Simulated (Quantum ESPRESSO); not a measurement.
# Phonon dispersion of SiC by LDA and PBE

Moissanite 3C (SiC), cubic, space group F4̄3m (No. 216). Each set was computed in Quantum ESPRESSO at the lattice constants that its functional gives at zero pressure. Both runs share their settings: phonons by linear response on a 4 × 4 × 4 mesh of wavevectors (a plane-wave cutoff of 1225 eV and 12 × 12 × 12 k-points).

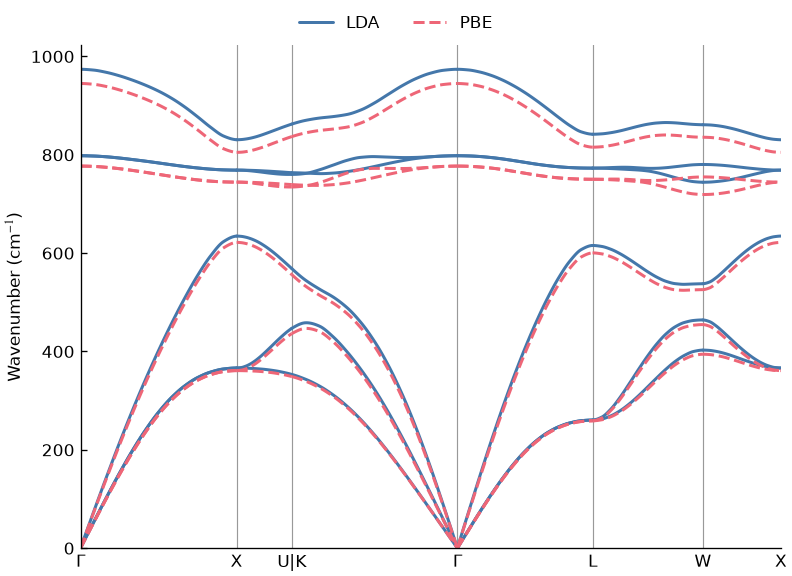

| functional | lattice constants | highest frequency on the path |
| --- | --- | --- |
| LDA | a = 4.326 Å | 974 cm⁻¹ |
| PBE | a = 4.380 Å | 945 cm⁻¹ |

The larger the cell, the lower the top of the spectrum: from LDA to PBE the volume grows by 3.8 % and the highest frequency falls by 3.0 %. At X the lowest branch lies at 366 cm⁻¹ (LDA) and 361 cm⁻¹ (PBE).

Wall times in the study that this comes from, which may hold more runs than are used here (SiC, 2 atoms, k-mesh 12×12×12, cutoff 90 Ry), on shared hosts:

| program | run | level | q-mesh | hardware | wall time |
| --- | --- | --- | --- | --- | --- |
| Quantum ESPRESSO's pw.x | SCF | LDA | – | 4 MPI ranks of Arm Neoverse V1 | 9.4 s |
| Quantum ESPRESSO's ph.x | phonons by linear response | LDA | 4×4×4 | 4 MPI ranks of Arm Neoverse V1 | 46 min |
| Quantum ESPRESSO's matdyn.x | phonon dispersion | LDA | 4×4×4 | 1 thread of Arm Neoverse V1 | 0.48 s |
| Quantum ESPRESSO's pw.x | SCF | PBE | – | 4 MPI ranks of Arm Neoverse V1 | 9.1 s |
| Quantum ESPRESSO's ph.x | phonons by linear response | PBE | 4×4×4 | 4 MPI ranks of Arm Neoverse V1 | 46 min |
| Quantum ESPRESSO's matdyn.x | phonon dispersion | PBE | 4×4×4 | 1 thread of Arm Neoverse V1 | 0.47 s |

Each time is that of one step. Some steps read the files of earlier runs, which need not all be listed here.

[This study's Quantum ESPRESSO runs used version 7.5.]
